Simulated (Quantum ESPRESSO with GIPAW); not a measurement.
**SnS2: NMR parameters from first principles**

Aim: the magnetic shielding of every site in SnS2.

Program: Quantum ESPRESSO with GIPAW 8.0dev (patched build). Level of theory: DFT, PBEsol, plane-wave PAW (pslibrary 1.0.0 recipes), scalar-relativistic, GIPAW; a patched development version of the program. Results are calculated unless marked as measured.

## Step 1: Starting point

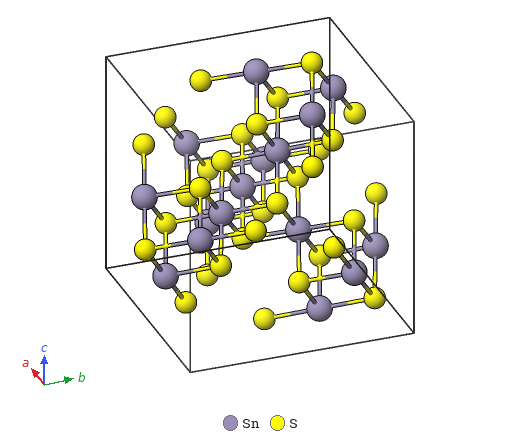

Start, viewed from a free direction; tin purple, sulfur yellow. This picture shows the conventional cell, with its axes.

The cell is a computed entry of the Materials Project; it need not be the form that is stable at ambient conditions.

This structure had its atoms relaxed beforehand (DFT, PBEsol, plane-wave PAW (pslibrary 1.0.0 recipes), Quantum ESPRESSO with GIPAW), starting from the database entry, since shieldings follow bond lengths closely.

## Step 2: The SCF step

The shielding is a linear response of the occupied states, which this run provides. It is converged far beyond what an energy needs, since the response uses the wavefunctions themselves. No empty states are asked for: the response is solved without them. The mesh has a spacing of 0.15 Å⁻¹ at most. The PAW files were made with ld1.x from the pslibrary 1.0.0 recipes, with GIPAW reconstruction switched on.

Input file scf.in:

```
&control
  calculation = 'scf'
  prefix = 'x'
  outdir = './tmp/'
  pseudo_dir = './'
/
&system
  ibrav = 0
  nat = 12
  ntyp = 2
  ecutwfc = 55
  ecutrho = 330
  nbnd = 52
/
&electrons
  conv_thr = 1.0d-10
  mixing_beta = 0.7
  electron_maxstep = 100
/
ATOMIC_SPECIES
  Sn 118.710 Sn.pbesol-dn-kjpaw_psl.1.0.0-gipaw.UPF
  S 32.060 S.pbesol-n-kjpaw_psl.1.0.0-gipaw.UPF
CELL_PARAMETERS angstrom
  0.00000000 5.21579375 5.21579375
  5.21579375 0.00000000 5.21579375
  5.21579375 5.21579375 0.00000000
ATOMIC_POSITIONS crystal
  Sn 0.12500000 0.12500000 0.12500000
  Sn 0.12500000 0.12500000 0.62500000
  Sn 0.12500000 0.62500000 0.12500000
  Sn 0.62500000 0.12500000 0.12500000
  S 0.37254273 0.37254273 0.37254273
  S 0.37254273 0.37254273 0.88237179
  S 0.37254273 0.88237179 0.37254273
  S 0.88237179 0.37254273 0.37254273
  S 0.87745727 0.87745727 0.87745727
  S 0.87745727 0.87745727 0.36762821
  S 0.87745727 0.36762821 0.87745727
  S 0.36762821 0.87745727 0.87745727
K_POINTS automatic
  7 7 7 0 0 0
```

Started as:

```
$ mpirun -np 4 pw.x -nk 4 -in scf.in > scf.out
```

What it wrote:

```text
using ibrav=0 with symmetry is DISCOURAGED, use correct ibrav instead

     bravais-lattice index     =            0
     lattice parameter (alat)  =      13.9391  a.u.
     unit-cell volume          =    1915.0840 (a.u.)^3
     number of atoms/cell      =           12
     number of atomic types    =            2
     number of electrons       =       104.00
     number of Kohn-Sham states=           52
     kinetic-energy cutoff     =      55.0000  Ry
     charge density cutoff     =     330.0000  Ry
     scf convergence threshold =      1.0E-10
     mixing beta               =       0.7000
     number of iterations used =            8  plain     mixing
     Exchange-correlation= SLA-PW-PSX-PSC
                           (   1   4  10   8   0   0   0)
[...]
Sn               14.00   118.71000     Sn( 1.00)
     S                 6.00    32.06000     S ( 1.00)

     48 Sym. Ops., with inversion, found (24 have fractional translation)
[...]
number of k points=    20
[...]
Dense  grid:   193769 G-vectors     FFT dimensions: (  96,  96,  96)

     Smooth grid:   105395 G-vectors     FFT dimensions: (  72,  72,  72)

     Initial potential from superposition of free atoms

     starting charge     103.9947, renormalised to     104.0000
     Starting wfcs are   68 randomized atomic wfcs

     Self-consistent Calculation

     iteration #  1     ecut=    55.00 Ry     beta= 0.70
     Davidson diagonalization with overlap
     ethr =  1.00E-02,  avg # of iterations =  2.0

     Threshold (ethr) on eigenvalues was too large:
     Diagonalizing with lowered threshold

     Davidson diagonalization with overlap
     ethr =  5.56E-04,  avg # of iterations =  2.0

     total energy              =   -2266.24476706 Ry
     estimated scf accuracy    <       0.52847561 Ry

     iteration #  2     ecut=    55.00 Ry     beta= 0.70
     Davidson diagonalization with overlap
     ethr =  5.08E-04,  avg # of iterations =  3.2

     total energy              =   -2266.37112137 Ry
     estimated scf accuracy    <       0.50296768 Ry

     iteration #  3     ecut=    55.00 Ry     beta= 0.70
[...]
total energy              =   -2266.46796723 Ry
     estimated scf accuracy    <       0.00977682 Ry

[...]
total energy              =   -2266.47342516 Ry
[...]
iteration # 10     ecut=    55.00 Ry     beta= 0.70
     Davidson diagonalization with overlap
     ethr =  3.62E-11,  avg # of iterations =  2.0

     total energy              =   -2266.47342516 Ry
     estimated scf accuracy    <       0.00000002 Ry

     iteration # 11     ecut=    55.00 Ry     beta= 0.70
     Davidson diagonalization with overlap
     ethr =  2.06E-11,  avg # of iterations =  3.3

     End of self-consistent calculation
     [one-electron energies left out]

!    total energy              =   -2266.47342516 Ry
     total all-electron energy =    -55774.229171 Ry
     estimated scf accuracy    <          7.8E-11 Ry

     The total energy is the sum of the following terms:
     one-electron contribution =    -367.11724887 Ry
     hartree contribution      =     248.22528518 Ry
     xc contribution           =    -231.10749824 Ry
     ewald contribution        =    -453.74318756 Ry
     one-center paw contrib.   =   -1462.73077568 Ry

     convergence has been achieved in  11 iterations
[...]
JOB DONE.
```

The job ended after 2.8 min (4 MPI ranks of Arm Neoverse V1, shared host; peak memory 1.7 GiB).

It converged in 11 cycles to an estimated accuracy of 8e-11 Ry, on 20 irreducible k-points.

## Step 3: Shieldings

The job finds the current that a weak uniform field induces (applied as a long wave, q_gipaw) and the field that this current makes at each nucleus. On atoms with p or d valence electrons much of the paramagnetic part arises close to the nucleus, where the PAW partial waves rebuild the true states. pawproj makes the reconstruction use the PAW data sets' own projectors.

Input file nmr.in:

```
&inputgipaw
  job = 'nmr'
  prefix = 'x'
  tmp_dir = './tmp/'
  restart_mode = 'from_scratch'
  verbosity = 'low'
  q_gipaw = 0.01
  spline_ps = .true.
  conv_threshold = 1.0d-11
  use_nmr_macroscopic_shape = .false.
  pawproj(1) = .true.
  pawproj(2) = .true.
/
```

Started as:

```
$ mpirun -np 4 gipaw.x -in nmr.in > nmr.out
```

What it wrote:

```text
[banner, memory and clock lines left out]
[a note of our patched build left out]

     Parallelizing q-star over 1 images

     IMPORTANT: XC functional enforced from input :
     Exchange-correlation= PBESOL
                           (   1   4  10   8   0   0   0)
     Any further DFT definition will be discarded
     Please, verify this is what you really want

[...]
alpha_pv=     41.8256 eV

     spline_ps is .false., expect some extrapolation errors

     q-space interpolation up to    66.00 Rydberg

     GIPAW job: nmr
     NMR macroscopic correction: no
[...]
Computing the magnetic susceptibility     isolve=0    ethr=  0.1000E-10
     Starting from scratch
     k-point #    1 of    20      pool #  1    cpu time:       2.1
[...]
End of magnetic susceptibility calculation

     f-sum rule (1st term):
           -97.2679          0.0000          0.0000
            -0.0000        -97.2679          0.0000
             0.0000          0.0000        -97.2679

     f-sum rule (2nd term):
            -0.8355         -0.0000          0.0000
            -0.0000         -0.8355         -0.0000
             0.0000         -0.0000         -0.8355

     f-sum rule (should be   -98.0986):
           -98.1034          0.0000          0.0000
            -0.0000        -98.1034          0.0000
             0.0000          0.0000        -98.1034

[... susceptibilities left out ...]
     Contributions to the NMR chemical shifts: -------------------------------

     Macroscopic shape contribution in ppm:                    0.00
             0.0000          0.0000          0.0000
             0.0000          0.0000          0.0000
             0.0000          0.0000          0.0000

     Core contribution in ppm:

     Atom  1  Sn  pos: (  0.176777  0.176777  0.176777)  core sigma:        5052.50
     Atom  2  Sn  pos: (  0.530330  0.530330  0.176777)  core sigma:        5052.50
     Atom  3  Sn  pos: (  0.530330  0.176777  0.530330)  core sigma:        5052.50
     Atom  4  Sn  pos: (  0.176777  0.530330  0.530330)  core sigma:        5052.50
     Atom  5  S   pos: (  0.526855  0.526855  0.526855)  core sigma:         978.84
     Atom  6  S   pos: (  0.887359  0.887359  0.526855)  core sigma:         978.84
     Atom  7  S   pos: (  0.887359  0.526855  0.887359)  core sigma:         978.84
     Atom  8  S   pos: (  0.526855  0.887359  0.887359)  core sigma:         978.84
     Atom  9  S   pos: (  1.240912  1.240912  1.240912)  core sigma:         978.84
     Atom 10  S   pos: (  0.880408  0.880408  1.240912)  core sigma:         978.84
     Atom 11  S   pos: (  0.880408  1.240912  0.880408)  core sigma:         978.84
     Atom 12  S   pos: (  1.240912  0.880408  0.880408)  core sigma:         978.84

     Bare contribution in ppm:

     Atom  1  Sn  pos: (  0.176777  0.176777  0.176777)  bare sigma:          94.56
[...]
Atom  2  Sn  pos: (  0.530330  0.530330  0.176777)  bare sigma:          94.56
[...]
Atom  3  Sn  pos: (  0.530330  0.176777  0.530330)  bare sigma:          94.56
[...]
Atom  4  Sn  pos: (  0.176777  0.530330  0.530330)  bare sigma:          94.56
[...]
Atom  5  S   pos: (  0.526855  0.526855  0.526855)  bare sigma:         -49.83
[...]
Atom  6  S   pos: (  0.887359  0.887359  0.526855)  bare sigma:         -49.83
[...]
Atom  7  S   pos: (  0.887359  0.526855  0.887359)  bare sigma:         -49.83
[...]
Atom  8  S   pos: (  0.526855  0.887359  0.887359)  bare sigma:         -49.83
[...]
Atom  9  S   pos: (  1.240912  1.240912  1.240912)  bare sigma:         -49.83
[...]
Atom 10  S   pos: (  0.880408  0.880408  1.240912)  bare sigma:         -49.83
[...]
Atom 11  S   pos: (  0.880408  1.240912  0.880408)  bare sigma:         -49.83
[...]
Atom 12  S   pos: (  1.240912  0.880408  0.880408)  bare sigma:         -49.83
[...]
Diamagnetic contribution in ppm:

     Atom  1  Sn  pos: (  0.176777  0.176777  0.176777)  dia sigma:         103.42
[...]
Atom  2  Sn  pos: (  0.530330  0.530330  0.176777)  dia sigma:         103.42
[...]
Atom  3  Sn  pos: (  0.530330  0.176777  0.530330)  dia sigma:         103.42
[...]
Atom  4  Sn  pos: (  0.176777  0.530330  0.530330)  dia sigma:         103.42
[...]
Atom  5  S   pos: (  0.526855  0.526855  0.526855)  dia sigma:          -5.73
[...]
Atom  6  S   pos: (  0.887359  0.887359  0.526855)  dia sigma:          -5.73
[...]
Atom  7  S   pos: (  0.887359  0.526855  0.887359)  dia sigma:          -5.73
[...]
Atom  8  S   pos: (  0.526855  0.887359  0.887359)  dia sigma:          -5.73
[...]
Atom  9  S   pos: (  1.240912  1.240912  1.240912)  dia sigma:          -5.73
[...]
Atom 10  S   pos: (  0.880408  0.880408  1.240912)  dia sigma:          -5.73
[...]
Atom 11  S   pos: (  0.880408  1.240912  0.880408)  dia sigma:          -5.73
[...]
Atom 12  S   pos: (  1.240912  0.880408  0.880408)  dia sigma:          -5.73
[...]
Paramagnetic contribution in ppm:

     Atom  1  Sn  pos: (  0.176777  0.176777  0.176777)  para sigma:         -67.08
[...]
Atom  2  Sn  pos: (  0.530330  0.530330  0.176777)  para sigma:         -67.08
[...]
Atom  3  Sn  pos: (  0.530330  0.176777  0.530330)  para sigma:         -67.08
[...]
Atom  4  Sn  pos: (  0.176777  0.530330  0.530330)  para sigma:         -67.08
[...]
Atom  5  S   pos: (  0.526855  0.526855  0.526855)  para sigma:       -1350.02
[...]
Atom  6  S   pos: (  0.887359  0.887359  0.526855)  para sigma:       -1350.02
[...]
Atom  7  S   pos: (  0.887359  0.526855  0.887359)  para sigma:       -1350.02
[...]
Atom  8  S   pos: (  0.526855  0.887359  0.887359)  para sigma:       -1350.02
[...]
Atom  9  S   pos: (  1.240912  1.240912  1.240912)  para sigma:       -1350.02
[...]
Atom 10  S   pos: (  0.880408  0.880408  1.240912)  para sigma:       -1350.02
[...]
Atom 11  S   pos: (  0.880408  1.240912  0.880408)  para sigma:       -1350.02
[...]
Atom 12  S   pos: (  1.240912  0.880408  0.880408)  para sigma:       -1350.02
[...]
Paramagnetic US occ-occ contribution in ppm:

     Atom  1  Sn  pos: (  0.176777  0.176777  0.176777)  para_oo sigma:          -5.17
[...]
Atom  2  Sn  pos: (  0.530330  0.530330  0.176777)  para_oo sigma:          -5.17
[...]
Atom  3  Sn  pos: (  0.530330  0.176777  0.530330)  para_oo sigma:          -5.17
[...]
Atom  4  Sn  pos: (  0.176777  0.530330  0.530330)  para_oo sigma:          -5.17
[...]
Atom  5  S   pos: (  0.526855  0.526855  0.526855)  para_oo sigma:          -1.07
[...]
Atom  6  S   pos: (  0.887359  0.887359  0.526855)  para_oo sigma:          -1.07
[...]
Atom  7  S   pos: (  0.887359  0.526855  0.887359)  para_oo sigma:          -1.07
[...]
Atom  8  S   pos: (  0.526855  0.887359  0.887359)  para_oo sigma:          -1.07
[...]
Atom  9  S   pos: (  1.240912  1.240912  1.240912)  para_oo sigma:          -1.07
[...]
Atom 10  S   pos: (  0.880408  0.880408  1.240912)  para_oo sigma:          -1.07
[...]
Atom 11  S   pos: (  0.880408  1.240912  0.880408)  para_oo sigma:          -1.07
[...]
Atom 12  S   pos: (  1.240912  0.880408  0.880408)  para_oo sigma:          -1.07
[...]
Paramagnetic US L_R Q_R contribution in ppm:

     Atom  1  Sn  pos: (  0.176777  0.176777  0.176777)  para_lq sigma:       -2080.69
[...]
Atom  2  Sn  pos: (  0.530330  0.530330  0.176777)  para_lq sigma:       -2080.69
[...]
Atom  3  Sn  pos: (  0.530330  0.176777  0.530330)  para_lq sigma:       -2080.69
[...]
Atom  4  Sn  pos: (  0.176777  0.530330  0.530330)  para_lq sigma:       -2080.69
[...]
Atom  5  S   pos: (  0.526855  0.526855  0.526855)  para_lq sigma:         146.53
[...]
Atom  6  S   pos: (  0.887359  0.887359  0.526855)  para_lq sigma:         146.53
[...]
Atom  7  S   pos: (  0.887359  0.526855  0.887359)  para_lq sigma:         146.53
[...]
Atom  8  S   pos: (  0.526855  0.887359  0.887359)  para_lq sigma:         146.53
[...]
Atom  9  S   pos: (  1.240912  1.240912  1.240912)  para_lq sigma:         146.53
[...]
Atom 10  S   pos: (  0.880408  0.880408  1.240912)  para_lq sigma:         146.53
[...]
Atom 11  S   pos: (  0.880408  1.240912  0.880408)  para_lq sigma:         146.53
[...]
Atom 12  S   pos: (  1.240912  0.880408  0.880408)  para_lq sigma:         146.53
[...]
Total NMR chemical shifts in ppm: ---------------------------------------
     (adopting the Simpson convention for anisotropy and asymmetry)-----------

     Atom  1  Sn  pos: (  0.176777  0.176777  0.176777)  Total sigma:        3097.54
          3097.5364         13.8612         13.8612
            13.8612       3097.5364         13.8612
            13.8612         13.8612       3097.5364

     Sn      1    anisotropy:     41.58    eta:    0.0000
[...]
Atom  2  Sn  pos: (  0.530330  0.530330  0.176777)  Total sigma:        3097.54
[... its tensor is left out ...]
     Atom  3  Sn  pos: (  0.530330  0.176777  0.530330)  Total sigma:        3097.54
[... its tensor is left out ...]
     Atom  4  Sn  pos: (  0.176777  0.530330  0.530330)  Total sigma:        3097.54
[... its tensor is left out ...]
     Atom  5  S   pos: (  0.526855  0.526855  0.526855)  Total sigma:        -281.28
          -281.2781        -21.3247        -21.3247
           -21.3247       -281.2781        -21.3247
           -21.3247        -21.3247       -281.2781

     S       5    anisotropy:    -63.97    eta:    0.0000
[...]
Atom  6  S   pos: (  0.887359  0.887359  0.526855)  Total sigma:        -281.28
[... its tensor is left out ...]
     Atom  7  S   pos: (  0.887359  0.526855  0.887359)  Total sigma:        -281.28
[... its tensor is left out ...]
     Atom  8  S   pos: (  0.526855  0.887359  0.887359)  Total sigma:        -281.28
[... its tensor is left out ...]
     Atom  9  S   pos: (  1.240912  1.240912  1.240912)  Total sigma:        -281.28
[... its tensor is left out ...]
     Atom 10  S   pos: (  0.880408  0.880408  1.240912)  Total sigma:        -281.28
[... its tensor is left out ...]
     Atom 11  S   pos: (  0.880408  1.240912  0.880408)  Total sigma:        -281.28
[... its tensor is left out ...]
     Atom 12  S   pos: (  1.240912  0.880408  0.880408)  Total sigma:        -281.28
[... its tensor is left out ...]
```

It took 61 min on 4 MPI ranks; peak memory 0.96 GiB.

The f-sum rule is met to 0.0048 of 98.1 (0.005 %). Converged shieldings require that this miss be small, but a small miss does not prove them.

From the symmetric part of each tensor, with principal values σ11 ≤ σ22 ≤ σ33: σ_iso is their mean, the span is σ33 − σ11 and the skew 3(σ_iso − σ22)/span. (gipaw.x prints an anisotropy in another convention.)

| site | atom no. | atoms in cell | σ_iso (ppm) | span (ppm) | skew |
| --- | --- | --- | --- | --- | --- |
| Sn | 1 | 4 | 3098 | 42 | 1.00 |
| S | 5 | 8 | -281.3 | 64.0 | -1.00 |

The macroscopic shape term is switched off. For a spherical sample the valence susceptibility of this run would add about 5 ppm to every site, a rough estimate, since the susceptibility converges slowly and lacks part of the PAW terms. Differences within the crystal don't depend on it, but shieldings of different compounds can't be compared to better than a few ppm without it.

An axis of order three or more runs through Sn and S, so two principal values coincide and the skew is ±1. In this run the largest span is that of S (site symmetry 3m), with principal values -323.9, -260.0 and -260.0 ppm.

How the isotropic values are made up (ppm). The core part is that of the free atom's core; bare is the current of the smooth valence states; the last two are what the PAW spheres add to the diamagnetic and the paramagnetic current:

| site | core | bare | reconstruction, dia | reconstruction, para |
| --- | --- | --- | --- | --- |
| Sn | 5052.5 | 94.6 | 103.4 | -2152.9 |
| S | 978.8 | -49.8 | -5.7 | -1204.6 |

33S also has a quadrupolar coupling here. It is not given: on PAW files the efg job of this gipaw.x leaves out the augmentation charge of neighbouring atoms and can miss by tens of per cent.

## Step 4: From shieldings to shifts

Covalently bonded atoms count as neighbours within 1.18 times the sum of their radii. Otherwise a cation's neighbours lie within 1.2 times its shortest bond (1.3 for large cations, each anion's radius taken off where they differ), and an anion's are the cations that count it.

| site | atom no. | atoms in cell | surroundings | bonds (Å) | σ_iso (ppm) |
| --- | --- | --- | --- | --- | --- |
| Sn | 1 | 4 | SnS6 | 2.583 | 3098 |
| S | 5 | 8 | bound to Sn3 | 2.583 | -281.3 |

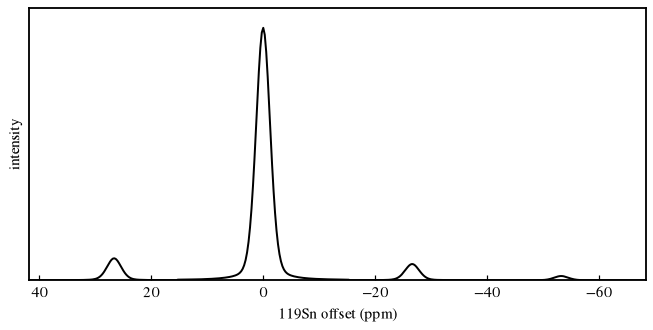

Simulated spectrum: 119Sn MAS at 10 kHz, 23.5 T (375.2 MHz), lines broadened by 3 ppm; the axis counts ppm from the isotropic position of Sn, as −Δσ; rigid lattice, with dipolar and J couplings left out. Lines over 1.5 % of the strongest (ppm: area): 27: 0.09, 0: 1.00, -27: 0.06, -53: 0.02. Spinning sidebands lie 26.7 ppm apart.

## Step 5: What came out

```yaml
119sn_shielding_without_shape_term: 3098 ppm
33s_shielding_without_shape_term: -281.3 ppm
```

119Sn has one site (SnS6), with isotropic shielding 3098 ppm (shape term left out). A shift needs a reference, δ = σ_ref − σ, fixed on measured compounds; for 119Sn of this kind at this level too few were at hand, or they scattered too widely about a line, so none is given. No sound run at another cutoff or mesh is at hand, so convergence rests on the f-sum rule and on experience with these files. Spin-orbit coupling is missing, which matters for Sn and for the light atoms bound to such centres. The scalar-relativistic files are used with non-relativistic response operators, which weighs most on the heavy atoms' own shieldings. This build of gipaw.x prints that it is not audited and that its numbers are no references by themselves. It also reports spline_ps as false although the input sets it; why was not traced.

[Banner, clock, file and message-heading lines were taken out of the pw.x and gipaw.x logs.]

[Logs are printed without paths, hosts, clocks, repeated set-up lines and the standing remarks that a program may print on its own settings, such as how far it seeks lower states.]

[Hosts, paths, dates, database ids (printed as entryN), source tags and the programs' standing remarks are cut or masked in the printed files.]

[Where no reference line passes its bar on scatter, no shift is given, so a measured shift of this compound may stand uncompared.]
